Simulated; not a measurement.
# TiCo3: structure and electronic properties, part 2 of 2

This session takes TiCo3 and sets out to relax cell and atoms and compute bands, density of states and charges.

DFT r2SCAN, scalar-relativistic, plane waves, PAW. The steps go on from the part before.

### 4 Electronic structure at the relaxed geometry

Contents of input.yaml:

```yaml
crystal:
  lattice:
    - [3.5868630069, 0.0, 0.0]
    - [0.0, 3.5868630069, 0.0]
    - [0.0, 0.0, 3.5868630069]
  atoms:
    - { symbol: Ti, position: [0.0, 0.0, 0.0], spin: -0.7 }
    - { symbol: Co, position: [0.0, 0.5, 0.5], spin: 1.46 }
    - { symbol: Co, position: [0.5, 0.0, 0.5], spin: 1.46 }
    - { symbol: Co, position: [0.5, 0.5, 0.0], spin: 1.46 }
basis:
  ecutwfc: 500
kpoints:
  mp_grid: { grid: [12, 12, 12] }
  band_path:
    path:
      - [[0.0, 0.0, 0.0], [0.0, 0.5, 0.0], [0.5, 0.5, 0.0], [0.0, 0.0, 0.0], [0.5, 0.5, 0.5], [0.0, 0.5, 0.0]]
      - [[0.5, 0.5, 0.5], [0.5, 0.5, 0.0]]
    npoints: 14
hamiltonian:
  xc: r2scan
scf:
  occupations: { method: gaussian, width: 0.1 }
  n_extra_bands: 10
output:
  forces: true
  stress: true
  eigenvalues: true
  populations: true
  dos: { projected: true, de: 0.02, nscf_kmesh: { grid: [18, 18, 18] } }
  bader: true
  write_density: true
  write_potential: true
  elf: true
  volumetric_format: npy
magnetization:
  spin_polarized: true
checkpoint:
  read: start.run
  write: ck
  compress: false
  write_wavefunctions: false
  write_every: 100000
```

Started as:

```sh
$ dft run input.yaml --threads 2 --pin off --max-ram 5120MiB --backend cpu --events-out ev --progress --plain --runs-dir out
```

The log of the run, shortened:

```text
Warning: checkpoint.read: spin seed differs: saved 889550de0234…, current f252ade336c9…; the loaded state replaces the seed-built initial guess (but the starting_ns of a DFT+U solve that opens without the state's occupation matrices), so the run may converge into the producing seed's [...]
Warning: RAYON_NUM_THREADS=2 ignored (pool sized by the plan → 2); use --threads N
scf.n_extra_bands = 10 over 32 filled bands (N_el = 63.0): the run solves 42 bands
[...]
Pseudopotentials: kind: paw
Pseudopotential: Ti, paw, valence charge 12, recommended cutoff 500 eV (meta_gga), Ti.paw
Pseudopotential: Co, paw, valence charge 17, recommended cutoff 500 eV (meta_gga), Co.paw
Functional definition: r2SCAN
[...]
Crystal: 4 atoms, lattice volume = 46.147 Å³
Basis set: ecut = 500 eV, 1189 PW (Γ), exchange–correlation on 108×108×108 points (64 copies of the dense FFT grid, shifted against one another)
Bands: 42, of which v1, the nominal top of the filled ones, is band 32 counted from 1 (31 counted from 0)
Symmetry: 48 space group operations
[...]
E sigma→0 (E₀):  -17899.697226 eV
Entropy (-TS):   -0.016716 eV (-4.179 meV/atom)
Fermi energy:    18.396181 eV
[...]
--- Forces (eV/Å), atoms counted from 1 ---
  atom   1  Ti     0.00000000    -0.00000000     0.00000000
  atom   2  Co     0.00000000    -0.00000000    -0.00000000
  atom   3  Co     0.00000000     0.00000000    -0.00000000
  atom   4  Co     0.00000000    -0.00000000     0.00000000
[...]
--- Stress (GPa, compression-positive) ---
        0.036559       0.000000       0.000000
        0.000000       0.036559       0.000000
        0.000000       0.000000       0.036559
  P = ⅓ Tr σ = 0.0366 GPa (0.366 kbar)
--- Band table (eV; the first three rows and the last of 168) ---
[...]
--- Löwdin populations: 4 sites ---
  site symbol       q [e]    m [muB]
     0     Ti     11.8876    -0.8945
     1     Co     16.7659     1.3335
     2     Co     16.7659     1.3335
     3     Co     16.7659     1.3335
  spilling = 0.012930 (of n_electrons = 63.000000)
--- Bader charges: 4 sites ---
  site symbol  charge [e]  shift [e]    m [muB]
     0     Ti      1.3757     0.0036    -0.7320
     1     Co     -0.4586     0.0012     1.1920
     2     Co     -0.4586     0.0012     1.1920
     3     Co     -0.4586     0.0012     1.1920
  estimated error of the sums over rays = 2.9e-4 e
```

Run time: 67 s. Hardware: 2 threads of an x86-64 CPU, shared host; peak memory 0.78 GiB.

start.run is the saved state of the run that this one goes on from.

Per atom:

| atom | moment in the atom's sphere (μB) | Löwdin electrons | Bader charge (e) | Bader volume (Å³) |
| --- | --- | --- | --- | --- |
| Ti1 | -0.64 | 11.89 | +1.38 | 8.8 |
| Co2 | 1.33 | 16.77 | -0.46 | 12.4 |
| Co3 | 1.33 | 16.77 | -0.46 | 12.4 |
| Co4 | 1.33 | 16.77 | -0.46 | 12.4 |

The Löwdin counts miss 0.81 of the 63 electrons, which the atomic orbitals do not span, so they are no charges.

From bands.tsv, the levels nearest the Fermi level at the path's corners, in eV from the Fermi level:

```tsv
point	band 28 dn	band 33 up	band 29 dn	band 30 dn	band 31 dn	band 32 dn	band 34 up	band 33 dn
Γ	0.62	1.92	1.09	1.09	1.09	1.47	1.92	2.57
X	-0.53	-0.75	-0.50	-0.28	0.23	0.83	0.97	0.83
M	-1.49	-1.69	-0.55	-0.17	-0.17	-0.06	0.97	-0.03
Γ	0.62	1.92	1.09	1.09	1.09	1.47	1.92	2.57
R	-0.89	0.40	-0.89	-0.23	-0.23	-0.23	0.40	1.15
X	-0.53	-0.75	-0.50	-0.28	0.23	0.83	0.97	0.83
R	-0.89	0.40	-0.89	-0.23	-0.23	-0.23	0.40	1.15
M	-1.49	-1.69	-0.55	-0.17	-0.17	-0.06	0.97	-0.03
```

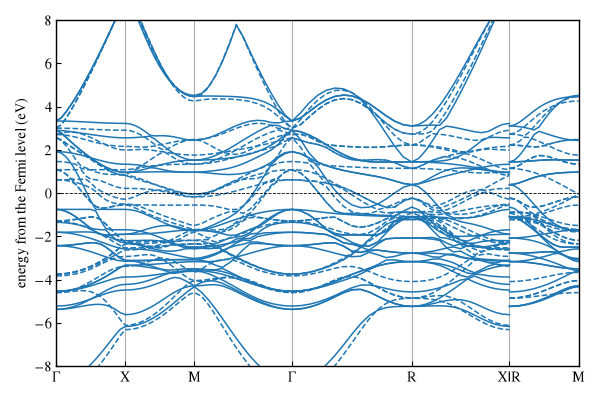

Bands along the path. Spin down is dashed. Deeper bands lie below the window drawn.

States per cell in windows of 1 eV, from dos.tsv and pdos.tsv (zero at the Fermi level):

```csv
from,to,total,Ti 3d,Co 4s,Co 3d
-8,-7,0.35,0.00,0.22,0.01
-7,-6,0.59,0.02,0.39,0.04
-6,-5,1.29,0.14,0.56,0.42
-5,-4,4.18,0.53,0.63,2.78
-4,-3,5.79,0.60,0.20,4.73
-3,-2,8.19,0.65,0.21,7.02
-2,-1,6.73,0.56,0.16,5.62
-1,0,3.73,0.44,0.09,2.96
0,1,3.39,0.41,0.22,2.55
1,2,5.42,2.94,0.22,2.05
2,3,3.40,1.96,0.22,1.04
3,4,1.13,0.62,0.14,0.14
4,5,1.46,0.47,0.21,0.16
5,6,1.06,0.20,0.17,0.09
```

A further 32 or so states lie below the table's range.

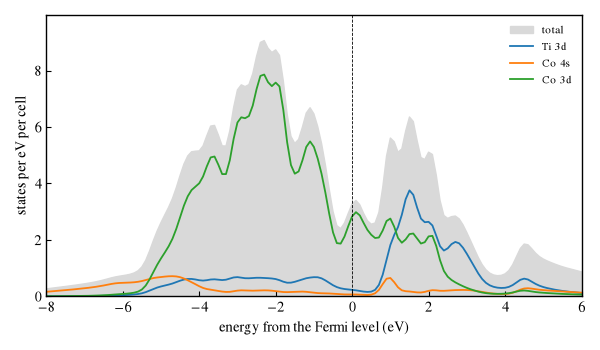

Total and projected density of states, smoothed over about 0.40 eV.

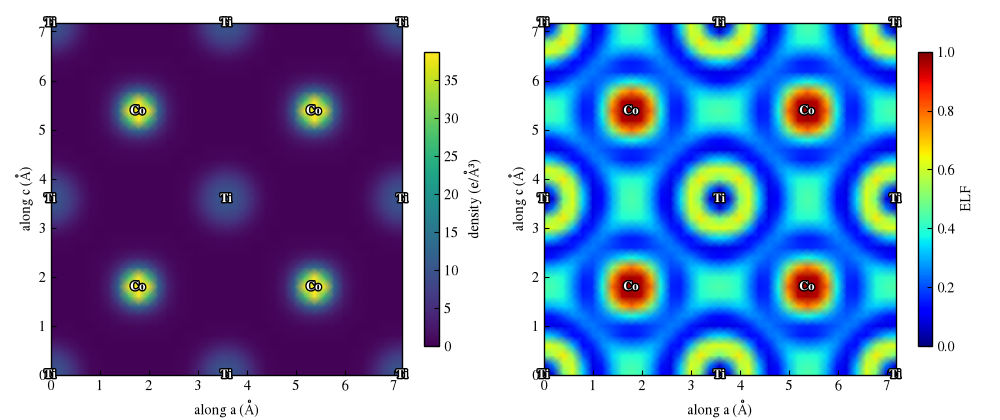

Density (left) and ELF (right) in a lattice plane of the grid's cell (edges 3.59 and 3.59 Å, at 0.000 of the third edge), which holds Ti and Co. Only atoms in the plane are labelled; the density scale stops at 38.72 e/Å³. Both are smooth fields of the valence electrons: close to the nuclei they are not physical.

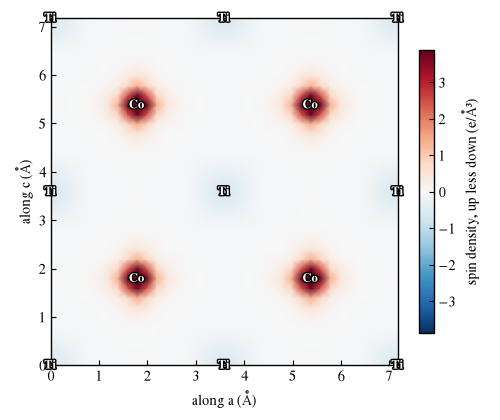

Spin density in a lattice plane of the grid's cell (edges 3.59 and 3.59 Å, at 0.000 of the third edge), which holds Ti and Co.

### 5 What came out

What follows sums up all 2 parts. Changes of volume or cell count from the first structure of part 1.

| quantity | value |
| --- | --- |
| relaxed cell | a = 3.587 Å, b = 3.587 Å, c = 3.587 Å, α = 90.00°, β = 90.00°, γ = 90.00° |
| space group (0.01 Å) | Pm-3m (No. 221) |
| volume | 11.54 Å³/atom |
| formation energy (elements from runs with the same settings, not shown) | -0.19 eV/atom |
| total moment | 2.84 μB/cell |
| gap | none (metal) |
| states at the Fermi level | 3.35 per eV per cell |
| Bader charges | Ti +1.38, Co -0.46 e |

Relaxation raised the volume by 1.3 %. Bands cross the Fermi level: a metal at this level of theory. Of the projected weight within 0.25 eV of the Fermi level, the largest part is Co 3d (89 %). Bader charges reach 1.4 e, so charge transfer in this metal is strong. Other magnetic orders or occupations could lie lower; they were not searched in full.
